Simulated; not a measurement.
# Unfolded bands of Cu₂HgGeS₄

Cu₂HgGeS₄ in the tetragonal space group I4̄2m, with a = 5.487 Å and c = 10.542 Å. Its primitive cell is four times as large as that of a simpler lattice with two atoms a cell, if the elements that take turns on its sites are counted as one. Each dot is a state; its area is the share of a small-cell state that it holds at that k. Computed with LDA (a plane-wave cutoff of 420 eV and 6 × 6 × 6 k-points). Zero is the Fermi level. Labels are those of the small cell's zone, taken as ideal and cubic; the true cell departs from that a little, so points that a cubic lattice makes alike can differ here.

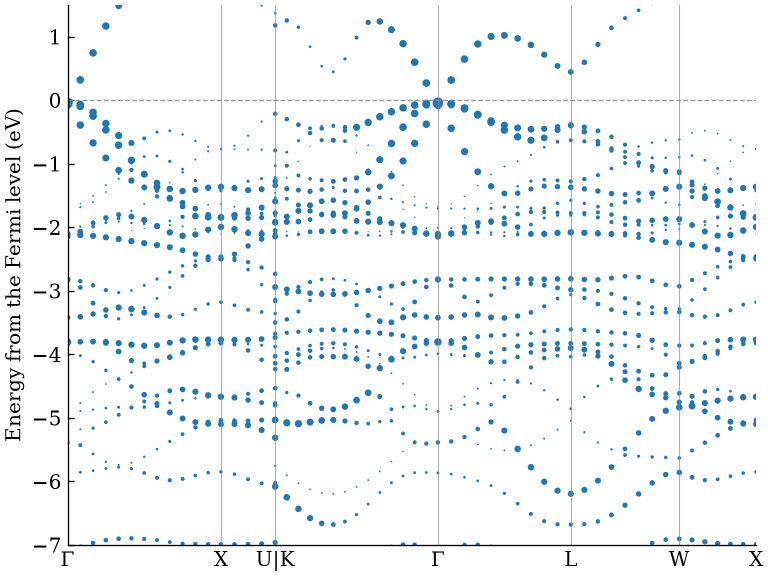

Levels that hold at least 0.8 of a state, those at one energy counted together, carry 1 % of the filled weight down to −5.0 eV, fragments under one half 81 %. So most of the filled weight in this range is shared among several levels. Deeper bands aren't counted, and may be mixed less or more.

## Exercises

1. Why are some of the bands faint?

## Answers

1. The true cell is four times as large, so four wave vectors of the small cell fold onto one, and the order mixes their states. A state's shares over them add up to one. A state that is faint here has its weight at the others.

Counted by oxidation states this would be a semiconductor: LDA makes gaps too small and may have closed this one, or nearly so. Spin–orbit coupling is left out; it splits the Hg 5d level in two, over 1 eV apart.

Measured cost: 3.1 min on 2 threads of Arm Neoverse N1, shared host (SCF, states at listed k-points, bands and DOS, LDA, Cu2HgGeS4, 8 atoms, k-mesh 6×6×6, cutoff 420 eV, dense mesh 10×10×10).
